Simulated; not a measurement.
# SiC (Moissanite 3C, F-43m) under uniaxial strain along [110]

Aim: how do the optical modes of SiC (Moissanite 3C, F-43m) shift and split under this strain?

Calculated with an electronic-structure code; DFT PBE, scalar-relativistic, plane waves, PAW; PAW set soft_1.

### 1. Set-up

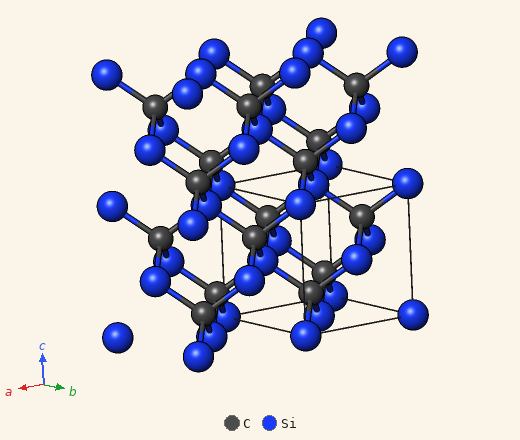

Start, viewed from a free direction; carbon dark grey, silicon blue. 2×1×2 cells are drawn. This picture shows the conventional cell, with its axes. Bonds to atoms that aren't drawn are left out. Some periodic images of atoms are drawn too.

### 2. Bringing the structure to rest

Harmonic phonons are second derivatives at a point where the forces vanish, and they are wanted at zero stress, so atoms and cell are relaxed first.

input.yaml

```yaml
crystal:
  lattice:
    - [0.0, 2.179, 2.179]
    - [2.179, 0.0, 2.179]
    - [2.179, 2.179, 0.0]
  atoms:
    - { symbol: C, position: [0.75, 0.75, 0.75] }
    - { symbol: Si, position: [0.0, 0.0, 0.0] }
kpoints:
  mp_grid: { grid: [10, 10, 10] }
hamiltonian:
  xc: pbe
  pseudopotentials: { kind: paw, paw: { folder: soft_1 } }
scf:
  occupations: { method: gaussian, width: 0.02 }
output:
  forces: true
  stress: true
  eigenvalues: true
  write_density: true
  write_potential: true
  elf: true
  volumetric_format: npy
relax:
  adjacent_minimum: "off"
  f_tol: 0.005
  max_steps: 80
  cell: { stress_tol: 0.05 }
```

Run with:

```sh
$ dft run input.yaml --threads 4 --pin off --max-ram 10240MiB --backend cpu --events-out ev --progress --plain --runs-dir out
```

Numbers of over 12 decimals in the logs are rounded to 6 here.

Output:

```text
Engine: dft, aarch64-unknown-linux-gnu
Pseudopotentials: kind: paw
Pseudopotential: C, paw, valence charge 4, recommended cutoff 420 eV (normal), soft_1/C.paw
Pseudopotential: Si, paw, valence charge 4, recommended cutoff 420 eV (normal), soft_1/Si.paw
Functional definition: PBE
  parameter kappa = 0.804
  parameter beta = 0.066725
  exchange = pbe_x(kappa = kappa, mu = beta*pi^2/3)
  correlation = pbe_c(beta = beta)
Crystal: 2 atoms, lattice volume = 20.692 Å³
Basis set: ecut = 420 eV, 411 PW (Γ), exchange–correlation on 48×48×48 points (8 copies of the dense FFT grid, shifted against one another)
Bands: 8, of which v1, the nominal top of the filled ones, is band 4 counted from 1 (3 counted from 0)
Symmetry: 24 space group operations
Space group: F-43m (ITA 216), of the structure as read, at distance tolerance 2.7e-5 Å
k-points: 47 of 1000 (time reversal used)
Non-local potential: C, projectors of the file, l = 0: 2, l = 1: 2, l = 2: 1
Non-local potential: Si, projectors of the file, l = 0: 2, l = 1: 2, l = 2: 1
PAW form: soft (Blöchl's): semilocal exchange-correlation on the pseudo side does not see the compensation charge
PAW one-centre angular grid: C, 110 points (default); XC on 64 Gauss nodes
PAW one-centre angular grid: Si, 110 points (default); XC on 64 Gauss nodes
Initial density: superposition of atomic densities (chi_scale 0.1, normalization cell, long waves kept (reshape's long-wave potential 0.00 eV rms))
Initial wavefunctions: pseudopotential atomic-orbital guess
Functional: x = pbe(κ = 0.804, μ = 0.219515), c = pbe(β = 0.066725)
SCF iter   1: F=—  HF=-888.656753 eV  |F-HF|=—  |Δ(HF+E_count)|=         —  Δρ=1.38e-1  dr2=4.84e0  ethr=3.10e-3  ⟨swp⟩=6.0  Hψ=3181  notcnv=0
preconditioner: auto → none  [insulator: Δε(μ)=3.270 eV  Ē_g=14.739 eV  σ=0.020 eV  W_gap=1.00  n_scr=0 (ndim 8)  ℏωp=23.1 eV  f_vac=0.000  D(μ)=0.00/eV (n_scr^D=0)  ε∞_Penn≈3.5]
SCF iter   2: F=—  HF=-887.238715 eV  |F-HF|=—  |Δ(HF+E_count)|=    1.42e0  Δρ=4.97e-2  dr2=3.19e-1  ethr=3.10e-3  ⟨swp⟩=3.1  Hψ=1302  notcnv=0
SCF iter   3: F=—  HF=-887.161680 eV  |F-HF|=—  |Δ(HF+E_count)|=   7.70e-2  Δρ=1.98e-2  dr2=4.20e-2  ethr=3.10e-3  ⟨swp⟩=2.3  Hψ=787  notcnv=0
SCF iter   4: F=—  HF=-887.159562 eV  |F-HF|=—  |Δ(HF+E_count)|=   2.12e-3  Δρ=1.40e-3  dr2=2.74e-4  ethr=5.25e-4  ⟨swp⟩=2.0  Hψ=564  notcnv=0
SCF iter   5: F=—  HF=-887.159681 eV  |F-HF|=—  |Δ(HF+E_count)|=   1.19e-4  Δρ=2.22e-4  dr2=3.36e-6  ethr=3.43e-6  ⟨swp⟩=2.4  Hψ=574  notcnv=0
SCF iter   6: F=—  HF=-887.159693 eV  |F-HF|=—  |Δ(HF+E_count)|=   1.25e-5  Δρ=5.46e-5  dr2=3.03e-7  ethr=1.25e-9  ⟨swp⟩=11.0  Hψ=2931  notcnv=0
SCF iter   7: F=-887.159693 eV  HF=-887.159693 eV  |F-HF|=7.30e-10  |Δ(HF+E_count)|=   8.11e-8  Δρ=6.55e-6  dr2=4.29e-9  ethr=1.25e-9  ⟨swp⟩=7.5  Hψ=1734  notcnv=0
SCF 1 converged in 7 iterations: F = -887.159693 eV  dr2 = 4.29e-9
  greatest PAW one-centre occupation: 0.647 electrons in one spin orbital (limit 2), on the C atom at site 0 (counted from 0), in its partial waves of l = 0
relax step   1: F+E_penalty+E_count = -887.15969326 eV  Δ(F+E_penalty+E_count) = +0.000e0 eV  max|allowed force component| = 3.146e-16 eV/Å  Δτ_max = 0.0000 Å  P = +3.272 GPa  Ω = 20.692 Å³  (7 SCF iters, dr2 threshold 1.00e-7 eV, accepted)
Crystal: 2 atoms, lattice volume = 20.854 Å³
Initial density: handed on by an earlier stage of this run
Initial wavefunctions: those handed on with the density
iter 1 solved again at ethr=1.21e-5 eV; its pass at ethr=3.10e-3 eV (dr2=9.65e-4 eV) is discarded
SCF iter   1: F=—  HF=-887.162253 eV  |F-HF|=—  |Δ(HF+E_count)|=         —  Δρ=1.89e-3  dr2=9.40e-4  ethr=1.21e-5  ⟨swp⟩=1.1  Hψ=3250  notcnv=0
preconditioner: auto → none  [insulator: Δε(μ)=1.343 eV  Ē_g=13.967 eV  σ=0.020 eV  W_gap=1.00  n_scr=0 (ndim 8)  ℏωp=23.0 eV  f_vac=0.000  D(μ)=0.00/eV (n_scr^D=0)  ε∞_Penn≈3.7]
SCF iter   2: F=—  HF=-887.161973 eV  |F-HF|=—  |Δ(HF+E_count)|=   2.80e-4  Δρ=5.00e-4  dr2=4.32e-5  ethr=1.17e-5  ⟨swp⟩=2.4  Hψ=721  notcnv=0
SCF iter   3: F=—  HF=-887.161968 eV  |F-HF|=—  |Δ(HF+E_count)|=   4.35e-6  Δρ=1.53e-4  dr2=4.21e-6  ethr=5.40e-7  ⟨swp⟩=2.6  Hψ=547  notcnv=0
SCF iter   4: F=-887.161968 eV  HF=-887.161968 eV  |F-HF|=2.44e-8  |Δ(HF+E_count)|=   4.93e-7  Δρ=1.81e-5  dr2=4.81e-8  ethr=2.50e-9  ⟨swp⟩=6.2  Hψ=2073  notcnv=0
SCF 2 converged in 4 iterations: F = -887.161968 eV  dr2 = 4.81e-8
  greatest PAW one-centre occupation: 0.646 electrons in one spin orbital (limit 2), on the C atom at site 0 (counted from 0), in its partial waves of l = 0
relax step   2: F+E_penalty+E_count = -887.16196797 eV  Δ(F+E_penalty+E_count) = -2.275e-3 eV  max|allowed force component| = 5.551e-17 eV/Å  Δτ_max = 0.0000 Å  P = +1.525 GPa  Ω = 20.854 Å³  energy of the carried Pulay correction = -1.437e-4 eV  (4 SCF iters, dr2 threshold 2.00e-7 eV, accepted)
Crystal: 2 atoms, lattice volume = 20.997 Å³
iter 1 solved again at ethr=9.33e-6 eV; its pass at ethr=3.10e-3 eV (dr2=7.47e-4 eV) is discarded
SCF iter   1: F=—  HF=-887.162752 eV  |F-HF|=—  |Δ(HF+E_count)|=         —  Δρ=1.65e-3  dr2=7.28e-4  ethr=9.33e-6  ⟨swp⟩=1.0  Hψ=3260  notcnv=0
preconditioner: auto → none  [insulator: Δε(μ)=1.353 eV  Ē_g=13.905 eV  σ=0.020 eV  W_gap=1.00  n_scr=0 (ndim 8)  ℏωp=22.9 eV  f_vac=0.000  D(μ)=0.00/eV (n_scr^D=0)  ε∞_Penn≈3.7]
SCF iter   2: F=—  HF=-887.162538 eV  |F-HF|=—  |Δ(HF+E_count)|=   2.14e-4  Δρ=4.49e-4  dr2=3.50e-5  ethr=9.09e-6  ⟨swp⟩=2.4  Hψ=715  notcnv=0
SCF iter   3: F=—  HF=-887.162535 eV  |F-HF|=—  |Δ(HF+E_count)|=   2.63e-6  Δρ=1.39e-4  dr2=3.51e-6  ethr=4.38e-7  ⟨swp⟩=2.6  Hψ=549  notcnv=0
SCF iter   4: F=-887.162535 eV  HF=-887.162535 eV  |F-HF|=2.34e-8  |Δ(HF+E_count)|=   3.00e-7  Δρ=1.70e-5  dr2=4.26e-8  ethr=2.50e-9  ⟨swp⟩=6.2  Hψ=2084  notcnv=0
SCF 3 converged in 4 iterations: F = -887.162535 eV  dr2 = 4.26e-8
  greatest PAW one-centre occupation: 0.645 electrons in one spin orbital (limit 2), on the C atom at site 0 (counted from 0), in its partial waves of l = 0
relax step   3: F+E_penalty+E_count = -887.16253503 eV  Δ(F+E_penalty+E_count) = -5.671e-4 eV  max|allowed force component| = 1.295e-16 eV/Å  Δτ_max = 0.0000 Å  P = +0.031 GPa  Ω = 20.997 Å³  energy of the carried Pulay correction = -2.702e-4 eV  (4 SCF iters, dr2 threshold 2.00e-7 eV, accepted)
[...]
relax step   4: F+E_penalty+E_count = -887.16283285 eV  Δ(F+E_penalty+E_count) = -2.978e-4 eV  max|allowed force component| = 1.804e-16 eV/Å  Δτ_max = 0.0000 Å  P = +0.055 GPa  Ω = 20.997 Å³  stress off target by 5.52e-2 GPa  SCF on the basis re-selected at this cell (its energy is not comparable with the rows above)  (5 SCF iters)
[...]
relax step   5: F+E_penalty+E_count = -887.16282910 eV  Δ(F+E_penalty+E_count) = +3.753e-6 eV  max|allowed force component| = 1.180e-16 eV/Å  Δτ_max = 0.0000 Å  P = +0.001 GPa  Ω = 21.003 Å³  energy of the carried Pulay correction = -4.688e-6 eV  (3 SCF iters, dr2 threshold 7.63e-9 eV, accepted)
iter 1 solved again at ethr=5.83e-8 eV; its pass at ethr=3.10e-3 eV (dr2=4.66e-6 eV) is discarded
SCF iter   1: F=—  HF=-887.162829 eV  |F-HF|=—  |Δ(HF+E_count)|=         —  Δρ=5.33e-6  dr2=4.74e-9  ethr=5.83e-8  ⟨swp⟩=3.1  Hψ=4416  notcnv=0
SCF iter   2: F=—  HF=-887.162838 eV  |F-HF|=—  |Δ(HF+E_count)|=   8.11e-6  Δρ=2.76e-6  dr2=1.09e-9  ethr=5.93e-11  ⟨swp⟩=2.1  Hψ=559  notcnv=0
SCF iter   3: F=—  HF=-887.162838 eV  |F-HF|=—  |Δ(HF+E_count)|=  1.70e-10  Δρ=1.39e-6  dr2=4.89e-10  ethr=1.36e-11  ⟨swp⟩=2.1  Hψ=532  notcnv=0
SCF iter   4: F=-887.162838 eV  HF=-887.162838 eV  |F-HF|=7.96e-12  |Δ(HF+E_count)|=  1.45e-10  Δρ=2.77e-7  dr2=1.53e-11  ethr=1.00e-12  ⟨swp⟩=4.2  Hψ=1677  notcnv=0
SCF 6 converged in 4 iterations: F = -887.162838 eV  dr2 = 1.53e-11
relax step   6: F+E_penalty+E_count = -887.16283760 eV  Δ(F+E_penalty+E_count) = -8.501e-6 eV  max|allowed force component| = 8.789e-17 eV/Å  Δτ_max = 0.0000 Å  P = +0.001 GPa  Ω = 21.003 Å³  stress off target by 1.14e-3 GPa  SCF on the basis re-selected at this cell (its energy is not comparable with the rows above)  (4 SCF iters)
basis re-selected at this cell: Δ(F+E_penalty+E_count) = -8.501e-6 eV, ΔP = +0.000 GPa vs the last step (what re-selecting the basis moved, of the pressure what is left beyond the Pulay correction that the steps carried, after the strain that the cell walked since its last selection, with what the two solves' SCF thresholds leave and, on support functions, any second-order correction that the steps lacked; it is no m [...]
SCF converged after 4 iterations
Free energy (F): -887.162838 eV
Harris-Foulkes:  -887.162838 eV  (|F-HF|=7.96e-12)
Internal energy: -887.162838 eV  (E = F + TS)
E sigma→0 (E₀):  -887.162838 eV
Fermi energy:    9.981344 eV
--- Per-component energies (eV) ---
  E_band       = 27.497606
  E_kinetic    = 132.563045
  E_local      = -96.369043  (includes V_loc(G=0)·N_el)
  E_nonlocal   = 45.009399
  E_hartree    = 31.978308
  E_xc         = -105.399903
  E_vxc        = -108.346402  (∫ρ·V_xc dr)
  E_paw        = -611.572753  (= ΣΔE_a)
  E_vpaw       = -9.316084  (= ΣTr[D̂ρ^β])
  E_aug_tail   = 0.000052  (compensation charges beyond the density's cutoff)
  E_ewald      = -283.371943
  E_smearing   = -0.000000  (= −TS)
  E_closure    = 0.000000  (closes the sum)
  Σ components = -887.162838   (vs F -887.162838, Δ=0.00e0)
--- Forces (eV/Å), atoms counted from 1 ---
  atom   1  C     -0.00000000    -0.00000000    -0.00000000
  atom   2  Si    -0.00000000     0.00000000     0.00000000
  max |Σ_I F_I| component: 1.11e-16 eV/Å
--- Stress (GPa, compression-positive) ---
        0.001139      -0.000000       0.000000
        0.000000       0.001139       0.000000
       -0.000000       0.000000       0.001139
  P = ⅓ Tr σ = 0.0011 GPa (0.011 kbar)
--- Band table (eV; the first three rows and the last of 47) ---
  k-point 0: bands = ["-5.9964", "9.2947", "9.2947", "9.2947", "15.3264", "16.4980", "16.4980", "16.4980"]
  k-point 1: bands = ["-5.8034", "8.2871", "9.1611", "9.1611", "15.6157", "16.7384", "16.7384", "16.7471"]
  k-point 2: bands = ["-5.2332", "6.1807", "8.8547", "8.8547", "15.3547", "17.1000", "17.1000", "17.9233"]
  k-point 46: bands = ["-0.8480", "2.1822", "4.5583", "4.7739", "13.9591", "17.2504", "19.1903", "20.3615"]
--- Relaxed structure (4 steps of the walk, 4 accepted, 2 SCFs on fresh bases) ---
  F+E_penalty+E_count = -887.16283760 eV   max|allowed force component| = 8.789e-17 eV/Å   (the final SCF, on the basis selected at the relaxed cell)
  cell:  # Å, volume = 21.0028 Å³
    - [0, 2.189856, 2.189856]
    - [2.189856, 0, 2.189856]
    - [2.189856, 2.189856, 0]
  atoms:
    - { symbol: C, position: [0.75, 0.75, 0.75] }
    - { symbol: Si, position: [0, 0, 0] }
```

It took 1.9 s on 4 threads of Arm Neoverse V2, shared host; peak memory 0.28 GiB.

The steps of the relaxation:

| step | energy less that of the first step (eV) | largest force component (eV/Å) | pressure (GPa) | volume (Å³) |
| --- | --- | --- | --- | --- |
| 1 | 0.0000 | 0.0000 | 3.27 | 20.69 |
| 2 | -0.0023 | 0.0000 | 1.53 | 20.85 |
| 3 | -0.0028 | 0.0000 | 0.03 | 21.00 |
| 4* | -0.0031 | 0.0000 | 0.06 | 21.00 |
| 5 | -0.0031 | 0.0000 | 0.00 | 21.00 |
| 6* | -0.0031 | 0.0000 | 0.00 | 21.00 |

Relaxation steps marked * repeat the geometry before them on a plane-wave basis chosen anew for their cell, so energy and pressure can jump there.

The run keeps the 24 symmetry operations that it works with, so distortions that break them were not tested.

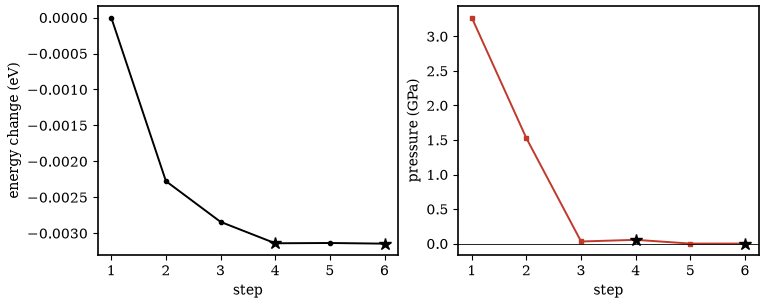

Energy and pressure along the relaxation. Stars mark steps on a basis chosen anew.

| conventional cell, symmetrised | before | after | change |
| --- | --- | --- | --- |
| a (Å) | 4.358 | 4.380 | +0.5 % |
| b (Å) | 4.358 | 4.380 | +0.5 % |
| c (Å) | 4.358 | 4.380 | +0.5 % |
| volume (Å³/atom) | 10.35 | 10.50 | +1.5 % |

Final coordinates:

```
C Si
1.0
     0.00000    2.18986    2.18986
     2.18986    0.00000    2.18986
     2.18986    2.18986    0.00000
C Si
1 1
Direct
  0.75000 0.75000 0.75000
  0.00000 0.00000 0.00000
```

Numbers from this step:

* pressure: 0.001139 GPa
* gap on the k-mesh: 1.373 eV
* volume per atom: 10.50 Å³

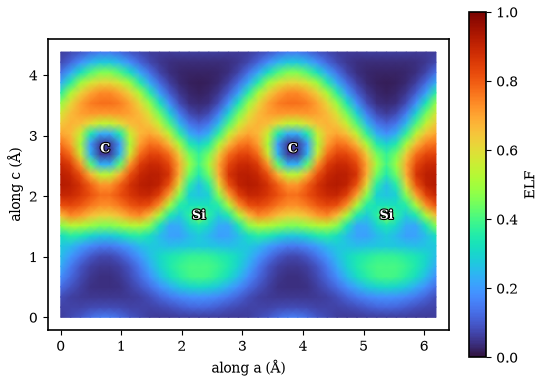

ELF in the ac plane of a cell with a along [110], b along [-110] and c along [001] of the cube at fractional y = 0.000, with atoms of C and Si within 0.2 Å of it. It is the smooth field of the valence electrons, not physical close to the nuclei. The map starts off the cell's origin, so that atoms lie inside it.

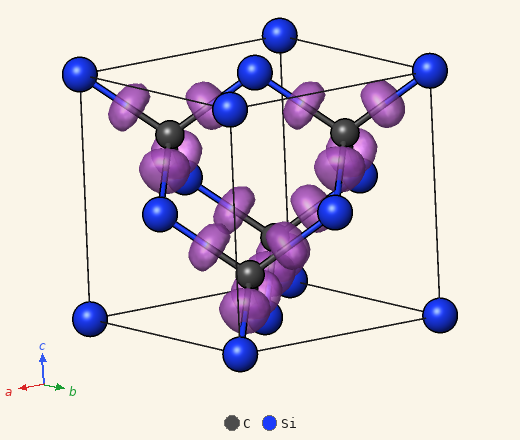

Surface of ELF = 0.84. Bonds to atoms that aren't drawn are left out.

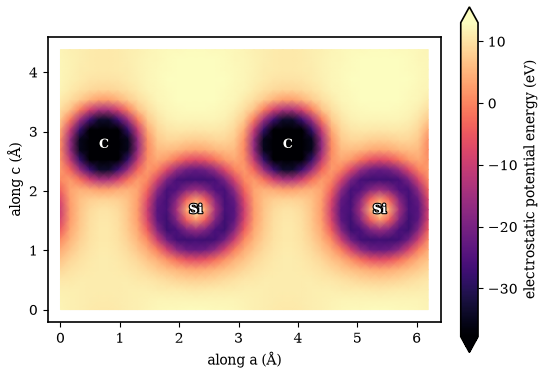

Electrostatic potential energy in the ac plane of a cell with a along [110], b along [-110] and c along [001] of the cube at fractional y = 0.000, with atoms of C and Si within 0.2 Å of it. With pseudopotentials it is smooth inside the atoms' cores, unlike the true potential. The map starts off the cell's origin, so that atoms lie inside it.

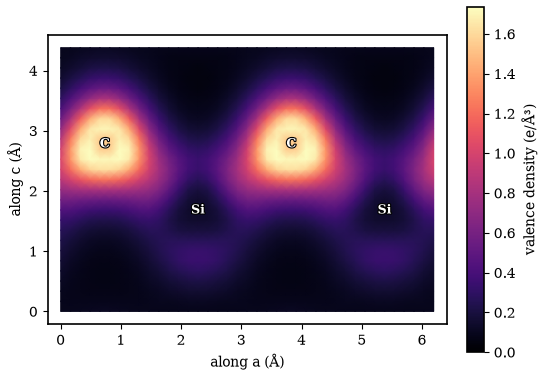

Valence density in the ac plane of a cell with a along [110], b along [-110] and c along [001] of the cube at fractional y = 0.000, with atoms of C and Si within 0.2 Å of it. It is the smooth field of the valence electrons, not physical close to the nuclei. The map starts off the cell's origin, so that atoms lie inside it.

In this step the volume went from 10.35 to 10.50 Å³/atom.

### 3. Tight relaxation

Phonons need small forces and stress, so the relaxation is finished with tight tolerances on 12×12×12 k points.

input.yaml

```yaml
crystal:
  lattice:
    - [0.0, 2.1898563756, 2.1898563756]
    - [2.1898563756, 0.0, 2.1898563756]
    - [2.1898563756, 2.1898563756, 0.0]
  atoms:
    - { symbol: C, position: [0.75, 0.75, 0.75] }
    - { symbol: Si, position: [0.0, 0.0, 0.0] }
kpoints:
  mp_grid: { grid: [12, 12, 12] }
hamiltonian:
  xc: pbe
  pseudopotentials: { kind: paw, paw: { folder: soft_1 } }
scf:
  occupations: { method: fixed }
output:
  forces: true
  stress: true
  eigenvalues: true
relax:
  adjacent_minimum: "off"
  f_tol: 0.001
  max_steps: 60
  cell: { stress_tol: 0.01 }
```

Output:

```text
[...]
Crystal: 2 atoms, lattice volume = 21.003 Å³
Basis set: ecut = 420 eV, 411 PW (Γ), exchange–correlation on 48×48×48 points (8 copies of the dense FFT grid, shifted against one another)
Bands: 8, of which v1, the nominal top of the filled ones, is band 4 counted from 1 (3 counted from 0)
Symmetry: 24 space group operations
[...]
k-points: 72 of 1728 (time reversal used)
[...]
P = ⅓ Tr σ = -0.0002 GPa (-0.002 kbar)
--- Band table (eV; the first three rows and the last of 72) ---
[...]
--- Relaxed structure (1 steps of the walk, 1 accepted, 1 SCFs on fresh bases) ---
[...]
cell:  # Å, volume = 21.0028 Å³
    - [0.0, 2.1898563756, 2.1898563756]
    - [2.1898563756, 0.0, 2.1898563756]
    - [2.1898563756, 2.1898563756, 0.0]
  atoms:
    - { symbol: C, position: [0.75, 0.75, 0.75] }
    - { symbol: Si, position: [0.0, 0.0, 0.0] }
[key lines of the parts left out:]
SCF converged after 5 iterations
Free energy (F): -887.162946 eV
Fermi energy:    9.294494 eV
```

Elapsed: 0.94 s, on 4 threads; peak memory 0.28 GiB; 3.2 s of CPU time.

Little changed from the start: no atom moved by 0.005 Å and no cell edge by 0.1 %.

This step gave:

- pressure: -1.62e-4 GPa
- gap on the k-mesh: 1.374 eV

The forces vanish by symmetry and the pressure is 0.000 GPa, within the tolerances set. The cell now holds 10.50 Å³/atom.

(Part 1 of 3 ends here.)

[Logs are printed without paths, hosts, clocks, repeated set-up lines and the standing remarks that a program may print on its own settings, such as how far it seeks lower states.]

[Hosts, paths, dates, database ids (printed as entryN), source tags and the programs' standing remarks are cut or masked in the printed files.]
